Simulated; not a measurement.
Geometry relaxation of AlIn₂N₃ (part 1 of 2)

The run: geometry relaxation of AlIn₂N₃ (12 atoms in the cell). Method and program: DFT PBE, scalar-relativistic, plane waves, PAW, no spin polarisation.

The structure derives from a Materials Project entry. It belongs to a series of runs on one base structure; here: biaxial strain in the a-b plane, c and atoms relaxed: -1.5 %. Figures and captions count atoms from 1; the log counts them from 0 in places.

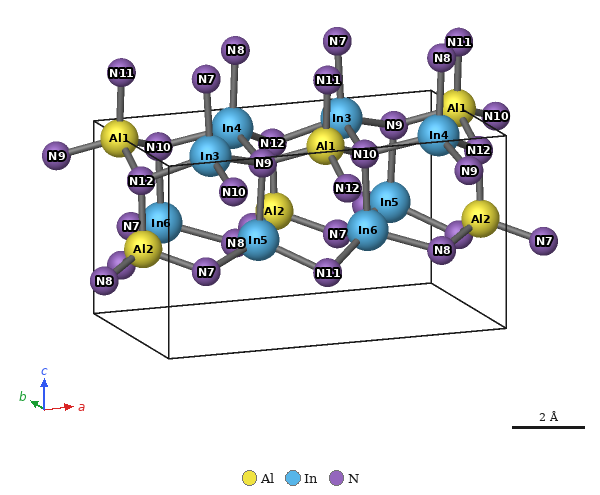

Fig. 1: The starting structure (ball-and-stick view of the cell 2 times as large as that of the calculation, set on its symmetry axes, seen slightly off an axis; bonded neighbours outside the cell are drawn too; atoms are numbered from 1 in the order of the input). An atom can appear more than once, as a periodic image.

Key numbers

| quantity | value |
| --- | --- |
| outcome | converged |
| space group (tolerance 0.01 Å) | Cmc2₁ (36) |
| electrons treated | 88 |
| free energy | −25774.7320 eV |
| Fermi energy | 9.361 eV |
| gap on the k-point mesh | 0.89 eV |
| pressure | 3.15 GPa |
| final volume | 164.23 Å³ |
| largest force (length of the vector) at the end | under 0.001 eV/Å |
| final cell | a = 5.848 Å, b = 5.848 Å, c = 5.554 Å, α = 90.00°, β = 90.00°, γ = 59.84° |
| hardware | 2 threads of AMD EPYC (Zen 3), 189 GiB of memory available, shared host |
| wall time | 9.3 min (CPU time 12 min) |
| peak memory | 0.68 GiB |

Input
```yaml
crystal:
  lattice:
    - [5.0681513098, -2.9169635058, 0.0]
    - [5.0681513098, 2.9169635058, 0.0]
    - [0.0, 0.0, 5.5497149898]
  atoms:
    - { symbol: Al, position: [0.341142036, 0.658857964, 0.9892213412] }
    - { symbol: Al, position: [0.658857964, 0.341142036, 0.4892213412] }
    - { symbol: In, position: [0.988376292, 0.335413597, 0.9872496679] }
    - { symbol: In, position: [0.664586403, 0.011623708, 0.9872496679] }
    - { symbol: In, position: [0.011623708, 0.664586403, 0.4872496679] }
    - { symbol: In, position: [0.335413597, 0.988376292, 0.4872496679] }
    - { symbol: "N", position: [0.9692138031, 0.3329317552, 0.385387421] }
    - { symbol: "N", position: [0.6670682448, 0.0307861969, 0.385387421] }
    - { symbol: "N", position: [0.0307861969, 0.6670682448, 0.885387421] }
    - { symbol: "N", position: [0.3329317552, 0.9692138031, 0.885387421] }
    - { symbol: "N", position: [0.3682931194, 0.6317068806, 0.3375044811] }
    - { symbol: "N", position: [0.6317068806, 0.3682931194, 0.8375044811] }
basis:
  ecutwfc: 420
kpoints:
  mp_grid: { grid: [6, 6, 6] }
hamiltonian:
  xc: pbe
scf:
  occupations: { method: gaussian, width: 0.02 }
output:
  forces: true
  stress: true
  eigenvalues: true
relax:
  adjacent_minimum: "off"
  f_tol: 0.008
  max_steps: 40
  cell: { stress_tol: 0.015, fix: [a, b, gamma] }
```

Launched with:
```bash
dft run input.yaml --threads 2 --pin off --max-ram 5120MiB --backend cpu --events-out ev --progress --plain --runs-dir out
```

Log
```
Engine: dft, x86_64-unknown-linux-gnu
Pseudopotentials: kind: paw
Pseudopotential: Al, paw, valence charge 3, recommended cutoff 420 eV (normal), Al.paw
Pseudopotential: In, paw, valence charge 13, recommended cutoff 420 eV (normal), In.paw
Pseudopotential: N, paw, valence charge 5, recommended cutoff 420 eV (normal), N.paw
Functional definition: PBE
  parameter kappa = 0.804
  parameter beta = 0.06672455060314922
  exchange = pbe_x(kappa = kappa, mu = beta*pi^2/3)
  correlation = pbe_c(beta = beta)
Crystal: 12 atoms, lattice volume = 164.090 Å³
Basis set: ecut = 420 eV, 3215 PW (Γ), exchange–correlation on 80×80×80 points (8 copies of the dense FFT grid, shifted against one another)
Bands: 56, of which v1, the nominal top of the filled ones, is band 44 counted from 1 (43 counted from 0)
Symmetry: 4 space group operations
Space group: Cmc21 (ITA 36), of the structure as read, at distance tolerance 5.5e-5 Å
k-points: 52 of 216 (time reversal used)
Non-local potential: Al, projectors of the file, l = 0: 2, l = 1: 2, l = 2: 1
Non-local potential: In, projectors of the file, l = 0: 2, l = 1: 2, l = 2: 2, l = 3: 2
Non-local potential: N, projectors of the file, l = 0: 2, l = 1: 2, l = 2: 1
PAW form: soft (Blöchl's): semilocal exchange-correlation on the pseudo side does not see the compensation charge
PAW one-centre angular grid: Al, 110 points (default); XC on 64 Gauss nodes
PAW one-centre angular grid: In, 590 points (default); XC on 64 Gauss nodes
PAW one-centre angular grid: N, 110 points (default); XC on 64 Gauss nodes
Initial density: superposition of atomic densities (neutral atoms: chi_scale 0, normalization atom), corrected by the library's trained network
Initial wavefunctions: pseudopotential atomic-orbital guess
Functional: x = pbe(κ = 0.804, μ = 0.2195149727645171), c = pbe(β = 0.06672455060314922)
SCF iter   1: F=—  HF=-25774.711701 eV  |F-HF|=—  |Δ(HF+E_count)|=         —  Δρ=2.07e-3  dr2=9.04e-3  ethr=1.77e-3  ⟨swp⟩=6.6  Hψ=11631  notcnv=0  defer=44
preconditioner: auto → Resta (q_TF=auto, 2.459 Å⁻¹)  ε∞=4.4  [insulator: Δε(μ)=0.904 eV  Ē_g=14.677 eV  σ=0.020 eV  W_gap=1.00  n_scr=40 (ndim 8)  ℏωp=27.2 eV  f_vac=0.000  D(μ)=0.00/eV (n_scr^D=0)  ε∞_Penn≈4.4]
SCF iter   2: F=—  HF=-25774.712028 eV  |F-HF|=—  |Δ(HF+E_count)|=   3.27e-4  Δρ=9.51e-4  dr2=1.84e-3  ethr=1.03e-5  ⟨swp⟩=2.2  Hψ=6007  notcnv=0  defer=233
SCF iter   3: F=—  HF=-25774.712005 eV  |F-HF|=—  |Δ(HF+E_count)|=   2.35e-5  Δρ=1.80e-4  dr2=6.43e-5  ethr=2.09e-6  ⟨swp⟩=2.0  Hψ=3593  notcnv=0  defer=233
SCF iter   4: F=—  HF=-25774.712003 eV  |F-HF|=—  |Δ(HF+E_count)|=   1.98e-6  Δρ=4.47e-5  dr2=3.02e-6  ethr=7.30e-8  ⟨swp⟩=2.5  Hψ=4335  notcnv=0  defer=233
SCF iter   5: F=—  HF=-25774.712003 eV  |F-HF|=—  |Δ(HF+E_count)|=   6.59e-8  Δρ=1.40e-5  dr2=2.29e-7  ethr=3.43e-9  ⟨swp⟩=2.0  Hψ=4933  notcnv=0  defer=233
SCF iter   6: F=-25774.712003 eV  HF=-25774.712003 eV  |F-HF|=9.71e-9  |Δ(HF+E_count)|=   1.92e-7  Δρ=3.21e-6  dr2=1.86e-8  ethr=1.14e-10  ⟨swp⟩=10.6  Hψ=12514  notcnv=0
SCF 1 converged in 6 iterations: F = -25774.712003 eV  dr2 = 1.86e-8
  greatest PAW one-centre occupation: 0.984 electrons in one spin orbital (limit 2), on the In atom at site 2 (counted from 0), in its partial waves of l = 2
relax step   1: F+E_penalty+E_count = -25774.71200305 eV  Δ(F+E_penalty+E_count) = +0.000e0 eV  max|allowed force component| = 2.689e-1 eV/Å  Δτ_max = 0.0000 Å  P = +3.412 GPa  Ω = 164.090 Å³  fix = [a, b, gamma]  reactions: a +5.710, b +5.710 GPa; gamma +3.236 GPa/rad  (6 SCF iters, dr2 threshold 1.00e-7 eV, accepted)
Crystal: 12 atoms, lattice volume = 164.162 Å³
Initial density: handed on by an earlier stage of this run
Initial wavefunctions: those handed on with the density
iter 1 solved again at ethr=2.81e-6 eV; its pass at ethr=3.10e-3 eV (dr2=2.48e-3 eV) is discarded
SCF iter   1: F=—  HF=-25774.726720 eV  |F-HF|=—  |Δ(HF+E_count)|=         —  Δρ=1.59e-3  dr2=2.51e-3  ethr=2.81e-6  ⟨swp⟩=3.8  Hψ=11178  notcnv=0
preconditioner: auto → Resta (q_TF=auto, 2.459 Å⁻¹)  ε∞=4.4  [insulator: Δε(μ)=0.912 eV  Ē_g=14.672 eV  σ=0.020 eV  W_gap=1.00  n_scr=40 (ndim 8)  ℏωp=27.2 eV  f_vac=0.000  D(μ)=0.00/eV (n_scr^D=0)  ε∞_Penn≈4.4]
SCF iter   2: F=—  HF=-25774.725927 eV  |F-HF|=—  |Δ(HF+E_count)|=   7.93e-4  Δρ=6.85e-4  dr2=4.76e-4  ethr=2.81e-6  ⟨swp⟩=2.1  Hψ=3840  notcnv=0
SCF iter   3: F=—  HF=-25774.725909 eV  |F-HF|=—  |Δ(HF+E_count)|=   1.79e-5  Δρ=1.38e-4  dr2=2.83e-5  ethr=5.40e-7  ⟨swp⟩=2.6  Hψ=5479  notcnv=0
iter 4 did not close the SCF: its close was put off for the readings that it lacked (scf_convergence_deferred on its scf_iter line)
SCF iter   4: F=-25774.725911 eV  HF=-25774.725910 eV  |F-HF|=2.50e-7  |Δ(HF+E_count)|=   1.12e-6  Δρ=1.77e-5  dr2=5.06e-7  ethr=3.22e-8  ⟨swp⟩=2.4  Hψ=4522  notcnv=0
iter 5 did not close the SCF: its close was put off for the readings that it lacked (scf_convergence_deferred on its scf_iter line)
SCF iter   5: F=-25774.725911 eV  HF=-25774.725911 eV  |F-HF|=2.53e-8  |Δ(HF+E_count)|=   3.06e-7  Δρ=4.85e-6  dr2=3.58e-8  ethr=5.75e-10  ⟨swp⟩=2.1  Hψ=5081  notcnv=0
SCF iter   6: F=-25774.725911 eV  HF=-25774.725911 eV  |F-HF|=1.71e-9  |Δ(HF+E_count)|=   3.18e-8  Δρ=1.45e-6  dr2=3.20e-9  ethr=4.07e-11  ⟨swp⟩=2.6  Hψ=9345  notcnv=0
SCF 2 converged in 6 iterations: F = -25774.725911 eV  dr2 = 3.20e-9
  greatest PAW one-centre occupation: 0.984 electrons in one spin orbital (limit 2), on the In atom at site 5 (counted from 0), in its partial waves of l = 2
relax step   2: F+E_penalty+E_count = -25774.72591076 eV  Δ(F+E_penalty+E_count) = -1.391e-2 eV  max|allowed force component| = 1.917e-1 eV/Å  Δτ_max = 0.0126 Å  P = +3.271 GPa  Ω = 164.162 Å³  energy of the carried Pulay correction = -1.834e-4 eV  fix = [a, b, gamma]  reactions: a +5.221, b +5.221 GPa; gamma +2.953 GPa/rad  (6 SCF iters, dr2 threshold 1.20e-6 eV, accepted)
Crystal: 12 atoms, lattice volume = 164.196 Å³
iter 1 solved again at ethr=1.82e-6 eV; its pass at ethr=3.10e-3 eV (dr2=1.60e-3 eV) is discarded
SCF iter   1: F=—  HF=-25774.731973 eV  |F-HF|=—  |Δ(HF+E_count)|=         —  Δρ=1.18e-3  dr2=1.69e-3  ethr=1.82e-6  ⟨swp⟩=3.5  Hψ=10992  notcnv=0
preconditioner: auto → Resta (q_TF=auto, 2.459 Å⁻¹)  ε∞=4.4  [insulator: Δε(μ)=0.896 eV  Ē_g=14.671 eV  σ=0.020 eV  W_gap=1.00  n_scr=40 (ndim 8)  ℏωp=27.2 eV  f_vac=0.000  D(μ)=0.00/eV (n_scr^D=0)  ε∞_Penn≈4.4]
SCF iter   2: F=—  HF=-25774.731466 eV  |F-HF|=—  |Δ(HF+E_count)|=   5.07e-4  Δρ=5.46e-4  dr2=3.98e-4  ethr=1.82e-6  ⟨swp⟩=2.6  Hψ=4864  notcnv=0
SCF iter   3: F=—  HF=-25774.731426 eV  |F-HF|=—  |Δ(HF+E_count)|=   4.01e-5  Δρ=1.06e-4  dr2=1.82e-5  ethr=4.52e-7  ⟨swp⟩=2.0  Hψ=4743  notcnv=0
iter 4 did not close the SCF: its close was put off for the readings that it lacked (scf_convergence_deferred on its scf_iter line)
SCF iter   4: F=-25774.731426 eV  HF=-25774.731426 eV  |F-HF|=2.19e-7  |Δ(HF+E_count)|=   1.27e-7  Δρ=1.65e-5  dr2=4.66e-7  ethr=2.07e-8  ⟨swp⟩=2.0  Hψ=5200  notcnv=0
iter 5 did not close the SCF: its close was put off for the readings that it lacked (scf_convergence_deferred on its scf_iter line)
SCF iter   5: F=-25774.731426 eV  HF=-25774.731426 eV  |F-HF|=1.86e-8  |Δ(HF+E_count)|=   2.67e-7  Δρ=3.83e-6  dr2=2.14e-8  ethr=5.30e-10  ⟨swp⟩=2.5  Hψ=5320  notcnv=0
SCF iter   6: F=-25774.731426 eV  HF=-25774.731426 eV  |F-HF|=6.51e-10  |Δ(HF+E_count)|=   2.22e-8  Δρ=8.76e-7  dr2=1.14e-9  ethr=2.43e-11  ⟨swp⟩=2.8  Hψ=9660  notcnv=0
SCF 3 converged in 6 iterations: F = -25774.731426 eV  dr2 = 1.14e-9
relax step   3: F+E_penalty+E_count = -25774.73142625 eV  Δ(F+E_penalty+E_count) = -5.515e-3 eV  max|allowed force component| = 4.280e-2 eV/Å  Δτ_max = 0.0093 Å  P = +3.190 GPa  Ω = 164.196 Å³  energy of the carried Pulay correction = -2.692e-4 eV  fix = [a, b, gamma]  reactions: a +4.723, b +4.723 GPa; gamma +2.674 GPa/rad  (6 SCF iters, dr2 threshold 1.20e-6 eV, accepted)
Crystal: 12 atoms, lattice volume = 164.290 Å³
iter 1 solved again at ethr=2.52e-7 eV; its pass at ethr=3.10e-3 eV (dr2=2.22e-4 eV) is discarded
SCF iter   1: F=—  HF=-25774.731415 eV  |F-HF|=—  |Δ(HF+E_count)|=         —  Δρ=3.98e-4  dr2=2.37e-4  ethr=2.52e-7  ⟨swp⟩=3.3  Hψ=12707  notcnv=0
preconditioner: auto → Resta (q_TF=auto, 2.459 Å⁻¹)  ε∞=4.4  [insulator: Δε(μ)=0.890 eV  Ē_g=14.665 eV  σ=0.020 eV  W_gap=1.00  n_scr=40 (ndim 8)  ℏωp=27.2 eV  f_vac=0.000  D(μ)=0.00/eV (n_scr^D=0)  ε∞_Penn≈4.4]
SCF iter   2: F=—  HF=-25774.731358 eV  |F-HF|=—  |Δ(HF+E_count)|=   5.66e-5  Δρ=1.86e-4  dr2=5.48e-5  ethr=2.52e-7  ⟨swp⟩=2.0  Hψ=4913  notcnv=0
SCF iter   3: F=—  HF=-25774.731412 eV  |F-HF|=—  |Δ(HF+E_count)|=   5.42e-5  Δρ=3.11e-5  dr2=1.54e-6  ethr=6.23e-8  ⟨swp⟩=2.0  Hψ=3845  notcnv=0
iter 4 did not close the SCF: its close was put off for the readings that it lacked (scf_convergence_deferred on its scf_iter line)
SCF iter   4: F=-25774.731412 eV  HF=-25774.731412 eV  |F-HF|=1.32e-8  |Δ(HF+E_count)|=   4.71e-8  Δρ=5.39e-6  dr2=4.11e-8  ethr=1.75e-9  ⟨swp⟩=2.1  Hψ=4021  notcnv=0
iter 5 did not close the SCF: its close was put off for the readings that it lacked (scf_convergence_deferred on its scf_iter line)
SCF iter   5: F=-25774.731412 eV  HF=-25774.731412 eV  |F-HF|=2.61e-9  |Δ(HF+E_count)|=   2.14e-8  Δρ=1.59e-6  dr2=3.81e-9  ethr=4.67e-11  ⟨swp⟩=2.1  Hψ=5134  notcnv=0
SCF iter   6: F=-25774.731412 eV  HF=-25774.731412 eV  |F-HF|=1.86e-10  |Δ(HF+E_count)|=   3.36e-9  Δρ=3.52e-7  dr2=2.48e-10  ethr=4.33e-12  ⟨swp⟩=3.5  Hψ=10693  notcnv=0
SCF 4 converged in 6 iterations: F = -25774.731412 eV  dr2 = 2.48e-10
relax step   4: F+E_penalty+E_count = -25774.73141218 eV  Δ(F+E_penalty+E_count) = +1.407e-5 eV  max|allowed force component| = 1.429e-2 eV/Å  Δτ_max = 0.0037 Å  P = +3.083 GPa  Ω = 164.290 Å³  energy of the carried Pulay correction = -5.101e-4 eV  fix = [a, b, gamma]  reactions: a +4.674, b +4.674 GPa; gamma +2.639 GPa/rad  (6 SCF iters, dr2 threshold 1.14e-7 eV, accepted)
Crystal: 12 atoms, lattice volume = 164.230 Å³
iter 1 solved again at ethr=4.35e-8 eV; its pass at ethr=3.10e-3 eV (dr2=3.83e-5 eV) is discarded
SCF iter   1: F=—  HF=-25774.731602 eV  |F-HF|=—  |Δ(HF+E_count)|=         —  Δρ=1.76e-4  dr2=3.94e-5  ethr=4.35e-8  ⟨swp⟩=2.3  Hψ=11121  notcnv=0
preconditioner: auto → Resta (q_TF=auto, 2.459 Å⁻¹)  ε∞=4.4  [insulator: Δε(μ)=0.895 eV  Ē_g=14.668 eV  σ=0.020 eV  W_gap=1.00  n_scr=40 (ndim 8)  ℏωp=27.2 eV  f_vac=0.000  D(μ)=0.00/eV (n_scr^D=0)  ε∞_Penn≈4.4]
SCF iter   2: F=—  HF=-25774.731649 eV  |F-HF|=—  |Δ(HF+E_count)|=   4.73e-5  Δρ=7.75e-5  dr2=8.01e-6  ethr=4.35e-8  ⟨swp⟩=3.0  Hψ=5577  notcnv=0
SCF iter   3: F=—  HF=-25774.731641 eV  |F-HF|=—  |Δ(HF+E_count)|=   7.47e-6  Δρ=1.44e-5  dr2=3.75e-7  ethr=9.10e-9  ⟨swp⟩=3.0  Hψ=5660  notcnv=0
iter 4 did not close the SCF: its close was put off for the readings that it lacked (scf_convergence_deferred on its scf_iter line)
SCF iter   4: F=-25774.731641 eV  HF=-25774.731641 eV  |F-HF|=3.29e-9  |Δ(HF+E_count)|=   1.26e-8  Δρ=2.64e-6  dr2=1.17e-8  ethr=4.26e-10  ⟨swp⟩=2.0  Hψ=3739  notcnv=0
iter 5 did not close the SCF: its close was put off for the readings that it lacked (scf_convergence_deferred on its scf_iter line)
SCF iter   5: F=-25774.731641 eV  HF=-25774.731641 eV  |F-HF|=8.11e-10  |Δ(HF+E_count)|=   4.85e-9  Δρ=8.03e-7  dr2=1.11e-9  ethr=1.33e-11  ⟨swp⟩=2.0  Hψ=5024  notcnv=0
SCF iter   6: F=-25774.731641 eV  HF=-25774.731641 eV  |F-HF|=5.46e-11  |Δ(HF+E_count)|=   1.01e-9  Δρ=1.82e-7  dr2=6.82e-11  ethr=1.26e-12  ⟨swp⟩=3.0  Hψ=9363  notcnv=0
SCF 5 converged in 6 iterations: F = -25774.731641 eV  dr2 = 6.82e-11
  greatest PAW one-centre occupation: 0.984 electrons in one spin orbital (limit 2), on the In atom at site 3 (counted from 0), in its partial waves of l = 2
relax step   5: F+E_penalty+E_count = -25774.73164140 eV  Δ(F+E_penalty+E_count) = -2.292e-4 eV  max|allowed force component| = 4.024e-4 eV/Å  Δτ_max = 0.0014 Å  P = +3.146 GPa  Ω = 164.230 Å³  energy of the carried Pulay correction = -3.561e-4 eV  fix = [a, b, gamma]  reactions: a +4.720, b +4.720 GPa; gamma +2.670 GPa/rad  (6 SCF iters, dr2 threshold 2.54e-8 eV, accepted)
Initial wavefunctions: pseudopotential atomic-orbital guess (no wavefunctions were taken with the density)
iter 1 solved again at ethr=5.28e-8 eV; its pass at ethr=3.10e-3 eV (dr2=4.65e-5 eV) is discarded
SCF iter   1: F=—  HF=-25774.731954 eV  |F-HF|=—  |Δ(HF+E_count)|=         —  Δρ=7.73e-6  dr2=2.90e-8  ethr=5.28e-8  ⟨swp⟩=3.8  Hψ=20621  notcnv=0
SCF iter   2: F=—  HF=-25774.732006 eV  |F-HF|=—  |Δ(HF+E_count)|=   5.13e-5  Δρ=3.93e-6  dr2=5.98e-9  ethr=3.30e-11  ⟨swp⟩=3.0  Hψ=6071  notcnv=0
SCF iter   3: F=—  HF=-25774.732006 eV  |F-HF|=—  |Δ(HF+E_count)|=   2.17e-8  Δρ=2.47e-6  dr2=2.34e-9  ethr=6.80e-12  ⟨swp⟩=1.0  Hψ=2912  notcnv=0
SCF iter   4: F=—  HF=-25774.732006 eV  |F-HF|=—  |Δ(HF+E_count)|=   1.34e-8  Δρ=1.80e-7  dr2=2.81e-11  ethr=2.65e-12  ⟨swp⟩=2.0  Hψ=3907  notcnv=0
iter 5 did not close the SCF: its close was put off for the readings that it lacked (scf_convergence_deferred on its scf_iter line)
SCF iter   5: F=-25774.732006 eV  HF=-25774.732006 eV  |F-HF|=0.00e0  |Δ(HF+E_count)|=  2.55e-11  Δρ=5.07e-8  dr2=3.53e-12  ethr=1.00e-12  ⟨swp⟩=1.0  Hψ=2912  notcnv=0
iter 6 did not close the SCF: its close was put off for the readings that it lacked (scf_convergence_deferred on its scf_iter line)
SCF iter   6: F=-25774.732006 eV  HF=-25774.732006 eV  |F-HF|=1.09e-11  |Δ(HF+E_count)|=  1.09e-11  Δρ=1.87e-8  dr2=3.74e-13  ethr=1.00e-12  ⟨swp⟩=1.0  Hψ=2912  notcnv=0
iter 7 did not close the SCF: its close was put off for the readings that it lacked (scf_convergence_deferred on its scf_iter line)
SCF iter   7: F=-25774.732006 eV  HF=-25774.732006 eV  |F-HF|=1.46e-11  |Δ(HF+E_count)|=  1.46e-11  Δρ=5.13e-9  dr2=2.20e-14  ethr=1.00e-12  ⟨swp⟩=1.0  Hψ=2912  notcnv=0
iter 8 did not close the SCF: its close was put off for the readings that it lacked (scf_convergence_deferred on its scf_iter line)
SCF iter   8: F=-25774.732006 eV  HF=-25774.732006 eV  |F-HF|=1.09e-11  |Δ(HF+E_count)|=  1.46e-11  Δρ=1.06e-9  dr2=8.88e-16  ethr=1.00e-12  ⟨swp⟩=1.0  Hψ=2912  notcnv=0
SCF iter   9: F=-25774.732006 eV  HF=-25774.732006 eV  |F-HF|=3.64e-12  |Δ(HF+E_count)|=  3.64e-12  Δρ=2.75e-10  dr2=6.06e-17  ethr=1.00e-12  ⟨swp⟩=2.0  Hψ=6963  notcnv=0
SCF 6 converged in 9 iterations: F = -25774.732006 eV  dr2 = 6.06e-17
relax step   6: F+E_penalty+E_count = -25774.73200557 eV  Δ(F+E_penalty+E_count) = -3.642e-4 eV  max|allowed force component| = 4.013e-4 eV/Å  Δτ_max = 0.0000 Å  P = +3.150 GPa  Ω = 164.230 Å³  fix = [a, b, gamma]  reactions: a +4.722, b +4.722 GPa; gamma +2.672 GPa/rad  stress off target by 5.80e-3 GPa on what of the cell is left free  SCF on the basis re-selected at this cell (its energy is not comparable with the rows above)  (9 SCF iters)
```

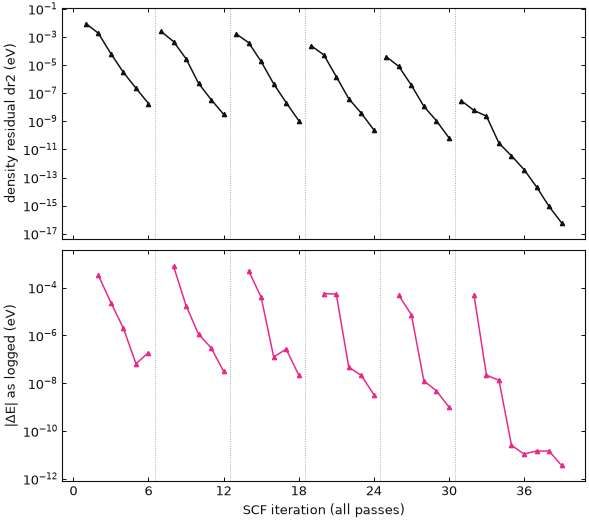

Fig. 2: Convergence of the self-consistent field: density residual dr2 and size of the energy change against the SCF iteration. The dotted lines part the SCF passes of the relaxation: geometry steps, rejected trials and re-solves on a re-selected basis. The 6 passes take 6 to 9 iterations each, 39 in all.
